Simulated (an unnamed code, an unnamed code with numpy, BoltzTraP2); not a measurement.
# SnO2 (Cassiterite): band edges, effective masses and transport, part 2 of 2

How do electrons and holes move in SnO2 (Cassiterite)? Find the band edges, their curvature and the transport coefficients against doping.

unnamed code; DFT LDA, scalar-relativistic, plane waves, PAW.

So far, gap on the ground-state mesh (eV): step 2 (a first look on a coarse mesh) 1.13; step 3 (relaxing the atoms, k-mesh 6×6×8, smearing width 0.02 eV) 1.11; step 5 (k-mesh 6×6×8, smearing width 0.01 eV, other band count) 1.11.

## Step 6: Boltzmann transport at constant relaxation time

The bands are interpolated by star functions and summed on a fine mesh. With rigid bands and one relaxation time τ, the Seebeck coefficient is free of τ and the conductivities scale with it.

This step: DFT LDA, scalar-relativistic, plane waves, PAW (unnamed code with numpy post-processing).

This step gave:

| Quantity | Value |
| --- | --- |
| hole density-of-states mass at 300 K | 1.44 m_e, all valleys |
| electron density-of-states mass at 300 K | 0.193 m_e, all valleys; rough where light |
| gap used | 1.112 eV |

Rigid bands, constant relaxation time; rows that the mesh does not resolve are left out; y agrees with x. Transport, by row, the first 40 of 44 rows:

```csv
T (K),"doping (cm^-3, + holes)",mu - E_VBM (eV),S x (uV/K),S z (uV/K),sigma/tau x (1/(Ω m s)),sigma/tau z (1/(Ω m s)),kappa_e/tau x (W/(m K s)),kappa_e/tau z (W/(m K s)),S² sigma/tau x (W/(m K² s)),S² sigma/tau z (W/(m K² s)),"R_H, B along z (cm³/C)",Lorenz number (1e-8 V²/K²),conductivity mass (m_e),minority/majority carriers,mean S with tau ~ 1/DOS (uV/K)
300,-1.00e21,2.344,-7.6,-9.9,6.80e19,8.04e19,4.89e14,5.76e14,3.92e9,7.85e9,-0.00618,2.39,0.39,1.80e-41,-1.2
300,-3.00e20,1.768,-15.9,-19.5,2.56e19,3.14e19,1.92e14,2.32e14,6.47e9,1.20e10,-0.021,2.48,0.307,2.90e-31,-6.8
300,-1.00e20,1.464,-30.2,-30.6,1.04e19,1.26e19,7.54e13,8.72e13,9.48e9,1.18e10,-0.0626,2.38,0.254,1.10e-25,-12.9
300,-3.00e18,1.133,-195.1,-196.3,4.02e17,4.51e17,2.33e12,2.65e12,1.53e10,1.74e10,-2.08,1.94,0.202,1.30e-18,-147.2
300,-1.00e18,1.097,-282.3,-284,1.36e17,1.52e17,7.62e11,8.58e11,1.08e10,1.22e10,-6.25,1.88,0.2,1.60e-17,-228.1
300,-1.00e17,1.034,-477,-479.2,1.36e16,1.52e16,7.54e10,8.44e10,3.10e9,3.50e9,-62.4,1.84,0.199,1.90e-15,-420.2
300,1.00e17,0.1569,736.4,738.3,2.06e15,1.48e15,1.13e10,8.29e9,1.12e9,8.06e8,62.9,1.85,1.51,1.90e-15,681.6
300,1.00e18,0.0972,538.1,540.1,2.06e16,1.48e16,1.13e11,8.29e10,5.95e9,4.31e9,6.29,1.85,1.51,1.90e-17,483.5
300,3.00e18,0.0684,443.9,445.9,6.16e16,4.43e16,3.41e11,2.49e11,1.21e10,8.81e9,2.1,1.85,1.51,2.10e-18,389.4
300,1.00e19,0.0359,341.7,343.6,2.05e17,1.47e17,1.14e12,8.34e11,2.39e10,1.74e10,0.629,1.87,1.52,1.80e-19,287.8
300,3.00e19,0.0036,251.1,253,6.07e17,4.38e17,3.45e12,2.53e12,3.83e10,2.80e10,0.21,1.9,1.53,1.70e-20,198.8
300,1.00e20,-0.0404,160.5,162.4,1.96e18,1.42e18,1.17e13,8.64e12,5.05e10,3.74e10,0.0629,2.01,1.58,9.20e-22,112.3
300,3.00e20,-0.1004,94.9,97.2,5.46e18,4.00e18,3.54e13,2.66e13,4.92e10,3.78e10,0.021,2.18,1.7,3.00e-23,54
300,1.00e21,-0.2119,48.9,55.7,1.54e19,1.19e19,1.07e14,8.60e13,3.70e10,3.70e10,0.00629,2.33,1.97,1.20e-25,18.7
600,-3.00e20,1.763,-33.4,-33.5,2.58e19,3.14e19,3.72e14,4.50e14,2.87e10,3.52e10,-0.0209,2.4,0.306,7.10e-16,-12.9
600,-1.00e20,1.456,-60,-61.6,1.03e19,1.22e19,1.41e14,1.68e14,3.69e10,4.65e10,-0.0626,2.29,0.258,8.00e-13,-30.3
600,-3.00e19,1.266,-114.3,-116.7,3.48e18,4.04e18,4.39e13,5.14e13,4.55e10,5.51e10,-0.209,2.11,0.23,1.10e-10,-75.3
600,-1.00e19,1.162,-187,-189.5,1.23e18,1.41e18,1.43e13,1.67e13,4.29e10,5.05e10,-0.628,1.96,0.219,2.40e-9,-141.6
600,-3.00e18,1.082,-281.5,-284,3.77e17,4.30e17,4.23e12,4.90e12,2.99e10,3.47e10,-2.09,1.88,0.214,3.70e-8,-230.8
600,-1.00e18,1.02,-373.3,-375.9,1.27e17,1.44e17,1.40e12,1.62e12,1.77e10,2.04e10,-6.28,1.85,0.213,3.70e-7,-320.6
600,-1.00e17,0.8981,-570.4,-573,1.27e16,1.44e16,1.40e11,1.62e11,4.14e9,4.74e9,-62.8,1.85,0.212,3.90e-5,-516.8
600,1.00e17,0.3731,833.8,840.8,1.81e15,1.34e15,2.12e10,1.80e10,1.26e9,9.49e8,63.8,2.02,1.7,3.90e-5,758.6
600,1.00e18,0.254,636.1,643.4,1.81e16,1.34e16,1.96e11,1.62e11,7.33e9,5.56e9,6.39,1.86,1.7,3.90e-7,574.2
600,3.00e18,0.1969,541.6,548.9,5.43e16,4.02e16,5.88e11,4.87e11,1.59e10,1.21e10,2.13,1.86,1.7,4.30e-8,479.8
600,1.00e19,0.1339,438.4,445.8,1.81e17,1.34e17,1.96e12,1.63e12,3.47e10,2.66e10,0.639,1.87,1.71,3.80e-9,376.8
600,3.00e19,0.0747,345.3,352.8,5.39e17,4.00e17,5.88e12,4.89e12,6.42e10,4.98e10,0.213,1.88,1.72,4.10e-10,284.1
600,1.00e20,0.0044,246.7,254.8,1.76e18,1.31e18,1.96e13,1.64e13,1.07e11,8.53e10,0.064,1.92,1.75,3.10e-11,186.8
600,3.00e20,-0.0736,164.9,175,5.01e18,3.80e18,5.82e13,4.98e13,1.36e11,1.16e11,0.0213,2,1.84,2.30e-12,108
600,1.00e21,-0.1953,93.5,109.6,1.44e19,1.17e19,1.82e14,1.65e14,1.26e11,1.41e11,0.00641,2.17,2.08,6.60e-14,42.4
900,-3.00e20,1.755,-50,-49.8,2.56e19,3.11e19,5.41e14,6.51e14,6.38e10,7.71e10,-0.0209,2.34,0.308,1.40e-10,-20.4
900,-1.00e20,1.443,-88,-90.1,1.01e19,1.20e19,1.99e14,2.37e14,7.80e10,9.76e10,-0.0629,2.19,0.263,2.30e-8,-48.4
900,-3.00e19,1.24,-156.7,-159.5,3.36e18,3.92e18,6.05e13,7.14e13,8.24e10,9.99e10,-0.21,2.01,0.238,1.10e-6,-109.3
900,-1.00e19,1.117,-237.6,-240.7,1.17e18,1.35e18,2.00e13,2.35e13,6.59e10,7.83e10,-0.631,1.91,0.229,1.60e-5,-186.4
900,-3.00e18,1.01,-335.9,-339.1,3.56e17,4.11e17,5.97e12,7.01e12,4.02e10,4.73e10,-2.1,1.87,0.226,2.10e-4,-282.4
900,-1.00e18,0.9205,-428.5,-431.7,1.20e17,1.38e17,2.06e12,2.39e12,2.20e10,2.57e10,-6.3,1.92,0.225,0.002,-374.4
900,-1.00e17,0.7523,-581.3,-594.2,1.43e16,1.64e16,9.01e11,8.12e11,4.84e9,5.78e9,-51.6,6.46,-,0.15,-557
900,1.00e17,0.6037,6.8,-145.1,3.93e15,3.84e15,2.49e12,2.36e12,183000,80800000,-88.9,69.8,-,0.15,-669.7
900,1.00e18,0.4372,672.1,676.8,1.61e16,1.27e16,8.55e11,9.40e11,7.28e9,5.81e9,5.66,6.56,1.89,0.002,204.5
900,3.00e18,0.352,599.9,615.1,4.76e16,3.72e16,9.75e11,9.64e11,1.71e10,1.41e10,2.16,2.45,1.92,2.20e-4,472.2
900,1.00e19,0.2581,499,515.5,1.58e17,1.24e17,2.64e12,2.49e12,3.94e10,3.29e10,0.657,1.96,1.92,2.00e-5,425.3
```

Mean of the diagonal. Seebeck coefficient against p-type doping:

```csv
p-type doping (cm^-3),300 K (μV/K),600 K (μV/K),900 K (μV/K)
1.0e17,737,836,-43.8
1.0e18,539,638,674
3.0e18,445,544,605
1.0e19,342,441,504
3.0e19,252,348,411
1.0e20,161,249,310
3.0e20,95.7,168,224
1.0e21,51.2,98.9,144
```

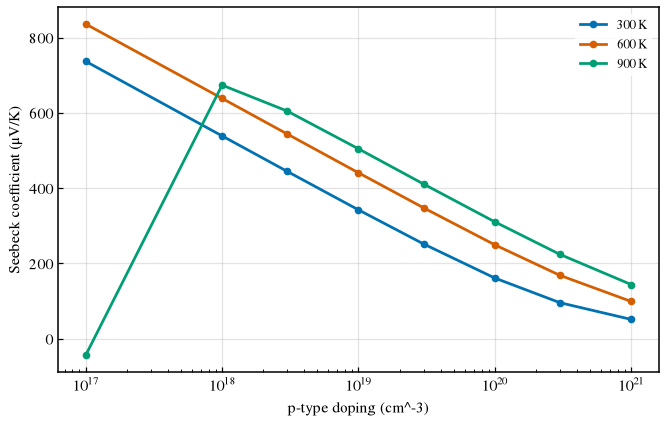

Seebeck coefficient, plotted against p-type doping.

The density of states has structure finer than the step of the table below, so its rows give means over 0.25 eV, whole bins alone (the curve runs from -1.5 to 2.6 eV). Peaks (eV: height): -1.260: 10.4, -1.100: 8.91, -0.780: 12.6.

The density of states by energy, zero at the valence-band maximum; means over each step:

```csv
energy (eV),density of states (states/eV/cell)
-1.25,8.40
-1.00,8.18
-0.75,8.16
-0.50,2.06
-0.25,0.724
0.00,0.109
0.25,0
0.50,0
0.75,0
1.00,1.6e-4
1.25,0.0174
1.50,0.0375
1.75,0.0593
2.00,0.0802
2.25,0.106
```

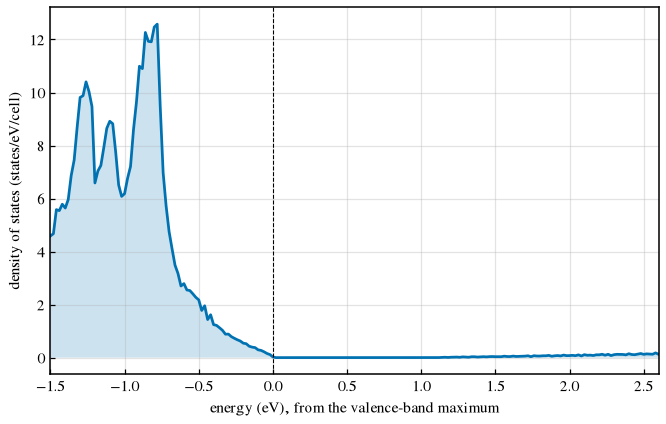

Density of states, plotted against energy.

The hot, lightly doped rows show conduction by both carriers. Its onset is set by the gap, which a semilocal level does not get right.

Settings: bands on 10×10×16 points, 1241 star functions (5 a point), sums on 60×60×90; no shift of the gap.

The thermal density-of-states mass of electrons, 0.19 mₑ, agrees with 0.20 mₑ from the curvature and the valley count.

## Step 7: BoltzTraP2

A public code on the same bands checks the own sums.

This step: DFT LDA, scalar-relativistic, plane waves, PAW; rigid bands, constant relaxation time (BoltzTraP2 26.3.1).

On the command line:

```sh
> btp2 -vv -n 4 interpolate -m 3 -e -0.1 -E 0.1 boltztrap.boltztrap
> btp2 -vv -n 4 integrate interpolation.bt2 200:900:200
```

The job ended after 4.7 s (4 threads of Arm Neoverse V2, shared host; peak memory 0.5 GiB).

Resolved: 1.6 or more steps of the interpolation mesh to the thermal or Fermi wavevector, and some 400 points in the thermal shell; interpolated between the rows of .condtens and .halltens to the stated doping; y agrees with x. Transport, by row, the first 40 of 48 rows:

```csv
T (K),"doping (cm^-3, + holes)",mu - E_VBM (eV),S x (uV/K),S z (uV/K),sigma/tau x (1/(Ω m s)),sigma/tau z (1/(Ω m s)),kappa_e/tau x (W/(m K s)),kappa_e/tau z (W/(m K s)),"R_H xyz, B along z (cm³/C)",resolved by the mesh
200,-1.00e21,2.337,-0.3,11.9,8.60e19,8.42e19,2.97e14,3.26e14,-0.00481,no
200,-3.00e20,1.772,-29.9,18.1,2.89e19,4.25e19,9.92e13,1.59e14,-0.0182,no
200,-1.00e20,1.454,15,6,1.23e19,2.00e19,3.33e13,5.52e13,-0.053,no
200,-3.00e19,1.274,-23.9,4.2,2.85e18,4.29e18,1.71e13,1.74e13,-0.266,no
200,-1.00e19,1.196,-88.6,-90.7,1.28e18,1.63e18,7.52e12,8.12e12,-0.631,no
200,-1.00e18,1.11,-330.9,-424.9,8.91e16,4.72e16,1.43e11,8.97e10,-9.6,no
200,1.00e18,0.0543,473.6,488.3,2.09e16,1.45e16,8.50e10,5.61e10,6.49,no
200,1.00e19,0.0121,281.3,293.5,2.04e17,1.45e17,8.61e11,5.71e11,0.657,no
200,3.00e19,-0.0123,200.2,206.2,5.97e17,4.41e17,2.56e12,1.75e12,0.221,no
200,1.00e20,-0.0499,120.9,119.7,1.99e18,1.50e18,8.49e12,6.08e12,0.0637,no
200,3.00e20,-0.1058,65.4,70.2,5.70e18,4.08e18,2.54e13,1.90e13,0.0204,no
200,1.00e21,-0.2142,38.2,28,1.52e19,1.24e19,7.60e13,5.46e13,0.00649,no
400,-1.00e21,2.339,4.6,-3.6,7.25e19,7.59e19,5.93e14,7.19e14,-0.00576,no
400,-3.00e20,1.768,-34.1,-17.4,2.49e19,3.71e19,2.34e14,2.82e14,-0.0213,no
400,-1.00e20,1.457,-8.6,-13.1,9.96e18,1.51e19,9.56e13,9.00e13,-0.0656,no
400,-3.00e19,1.274,-75.3,-51.6,3.22e18,3.87e18,3.41e13,3.98e13,-0.232,no
400,-1.00e19,1.182,-132.9,-147.4,1.33e18,1.58e18,1.01e13,9.30e12,-0.597,no
400,-1.00e18,1.072,-332.5,-376,1.29e17,1.20e17,7.59e11,5.92e11,-6.4,no
400,1.00e18,0.1457,579.6,582.4,1.94e16,1.42e16,1.47e11,1.08e11,6.42,yes
400,1.00e19,0.0648,382.9,385.2,1.93e17,1.42e17,1.47e12,1.09e12,0.642,yes
400,3.00e19,0.0236,291.6,293,5.76e17,4.26e17,4.39e12,3.29e12,0.213,yes
400,1.00e20,-0.029,197.4,197.7,1.89e18,1.40e18,1.46e13,1.12e13,0.0633,yes
400,3.00e20,-0.094,122.3,125.3,5.38e18,3.98e18,4.35e13,3.45e13,0.0208,no
400,1.00e21,-0.2074,63.6,73.2,1.51e19,1.19e19,1.35e14,1.13e14,0.00634,yes
600,-1.00e21,2.338,-5.1,-18.5,6.88e19,7.54e19,9.50e14,1.18e15,-0.0061,no
600,-3.00e20,1.764,-38.6,-31,2.48e19,3.42e19,3.83e14,4.09e14,-0.0216,no
600,-1.00e20,1.454,-51,-43.8,9.92e18,1.32e19,1.50e14,1.54e14,-0.0651,no
600,-3.00e19,1.264,-115.6,-111.3,3.36e18,3.90e18,4.56e13,5.79e13,-0.218,no
600,-1.00e19,1.161,-181.1,-187.2,1.24e18,1.45e18,1.46e13,1.55e13,-0.624,no
600,-1.00e18,1.018,-373.5,-394,1.27e17,1.35e17,1.31e12,1.24e12,-6.27,no
600,1.00e18,0.2538,637.6,643.5,1.80e16,1.35e16,1.94e11,1.61e11,6.42,yes
600,1.00e19,0.1336,439.9,445.9,1.80e17,1.35e17,1.95e12,1.62e12,0.641,yes
600,3.00e19,0.0744,346.8,352.9,5.37e17,4.03e17,5.83e12,4.88e12,0.214,yes
600,1.00e20,0.004,248.1,254.6,1.76e18,1.32e18,1.94e13,1.64e13,0.0639,yes
600,3.00e20,-0.0739,165.4,174.6,5.04e18,3.82e18,5.76e13,4.99e13,0.0212,yes
600,1.00e21,-0.1951,93,109.2,1.44e19,1.17e19,1.82e14,1.65e14,0.00642,yes
800,-1.00e21,2.336,-16.1,-26,6.76e19,7.65e19,1.28e15,1.58e15,-0.0062,no
800,-3.00e20,1.759,-46.8,-42.4,2.51e19,3.26e19,5.01e14,5.51e14,-0.0213,no
800,-1.00e20,1.448,-77.3,-71.4,9.98e18,1.24e19,1.86e14,2.11e14,-0.0639,no
800,-3.00e19,1.249,-144.3,-146.3,3.35e18,3.92e18,5.56e13,6.77e13,-0.214,no
```

Where its mesh resolves the carriers it lies within 2 µV/K of the own sums, in the mean over directions.

## Step 8: Transport again, with the gap or the interpolation changed

A gap that is too small overstates the minority carriers when hot, so the conduction bands are shifted up rigidly.

This step: DFT LDA, scalar-relativistic, plane waves, PAW (unnamed code with numpy post-processing).

Numbers from this step:

```
gap used : 3.56 eV
```

Mean of the diagonal. Table of Seebeck coefficient by n-type doping:

```csv
n-type doping (cm^-3),300 K (μV/K),600 K (μV/K),900 K (μV/K)
1.0e17,-478,-571,-628
1.0e18,-283,-374,-430
3.0e18,-196,-282,-337
1.0e19,-,-188,-239
3.0e19,-,-115,-158
1.0e20,-30.4,-60.5,-88.7
3.0e20,-17.1,-33.4,-49.9
1.0e21,-8.4,-,-
```

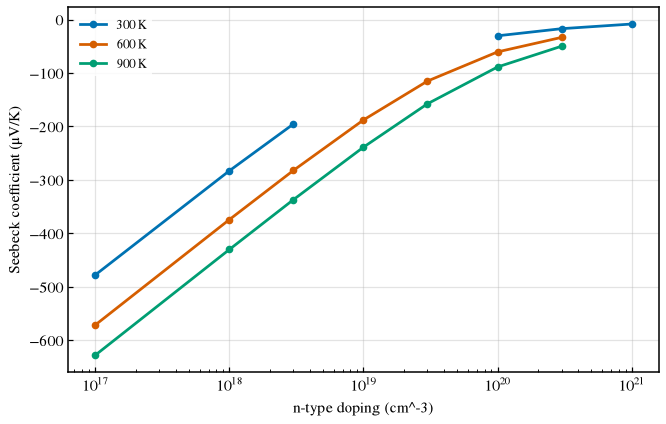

Seebeck coefficient, plotted against n-type doping.

Mean of the diagonal. Seebeck coefficient against p-type doping:

```csv
p-type doping (cm^-3),300 K (μV/K),600 K (μV/K),900 K (μV/K)
1.0e17,737,837,901
1.0e18,539,638,703
3.0e18,445,544,608
1.0e19,342,441,505
3.0e19,252,348,411
1.0e20,161,249,310
3.0e20,95.7,168,224
1.0e21,51.2,98.9,144
```

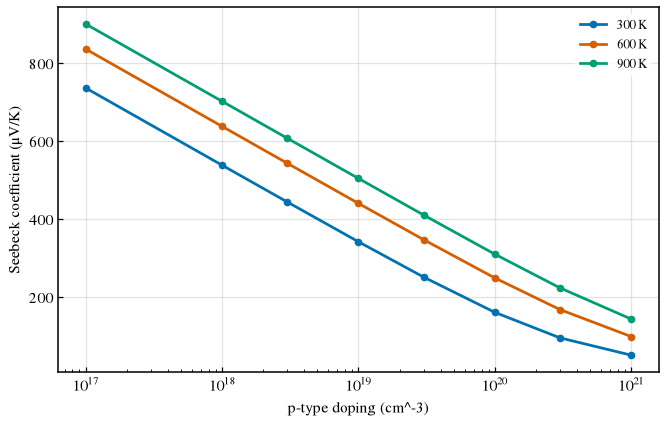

Seebeck coefficient, plotted against p-type doping.

Settings: bands on 10×10×16 points, 1241 star functions (5 a point), sums on 60×60×90; conduction bands shifted by 2.45 eV, to a gap of 3.56 eV (a typed value near the measured gaps).

For p-type 1e18 cm⁻³ at 900 K the Seebeck coefficient goes from 674 to 703 µV/K.

## Step 9: Outcome

```yaml
gap: 1.112 eV, direct
valence_band_maximum: Γ
conduction_band_minimum: Γ
electron_masses_m: 0.179, 0.203, 0.203
hole_masses_m: 1.24, 1.24, 1.7
seebeck_coefficient_at_300_k_p_type_1e19_cm_minus3_x_y_z: 342, 342, 344 µV/K
```

SnO2 (Cassiterite) has a direct gap of 1.11 eV at this level, from Γ to Γ, with conductivity masses of 0.19 mₑ (from the curvature) for electrons and 1.4 mₑ for holes. The conduction valley is nearly isotropic. At 1e20 cm⁻³ and 300 K the power factor over τ is larger for holes, by a factor of 4.5; equal relaxation times are assumed, which favours heavy bands. At low doping and high temperature, carriers excited across this gap cut the Seebeck coefficient and raise the Lorenz number. BoltzTraP2 and the finer own interpolation differ by 1 µV/K in the median over 6 shared points, 1 at most. Between 1e17 and 1e18 cm⁻³ the Seebeck coefficient of holes falls by 198 µV/K, the (k/e) ln 10 = 198 µV/K a decade of a non-degenerate gas. The Lorenz number goes from 1.85 there (1.86 for one parabolic band at constant τ) to 2.33 at 1e21 cm⁻³, near the degenerate limit of 2.44, in 1e-8 V²/K². Semilocal functionals usually give gaps that are too small, and light masses that are too light along with them. Spin–orbit coupling is left out, which can shift and split bands of the heavier elements. Heavy hole masses rest on level differences of a few meV, which the changing plane-wave count disturbs at this cutoff; they can be off by a quarter.

Comparison with the measured values:

| quantity | measured | LDA |
| --- | --- | --- |
| band gap (least gap) (eV) | 3.6 | 1.11 (-2.49 eV) |

Measured values from pmc:11656248 (2024).

**Verdict.** The band gap is off by -2.49 eV. Local and semilocal functionals usually give gaps below the measured ones. Spin-orbit coupling, left out here, can change the gap with such heavy elements. Zero-point and thermal motion shift the measured gap.

[Launcher and loader lines and one remark on files are left out of these logs.]

[Logs are printed without paths, hosts, clocks, repeated set-up lines and the standing remarks that a program may print on its own settings, such as how far it seeks lower states.]

[Hosts, paths, dates, database ids (printed as entryN), source tags and the programs' standing remarks are cut or masked in the printed files.]
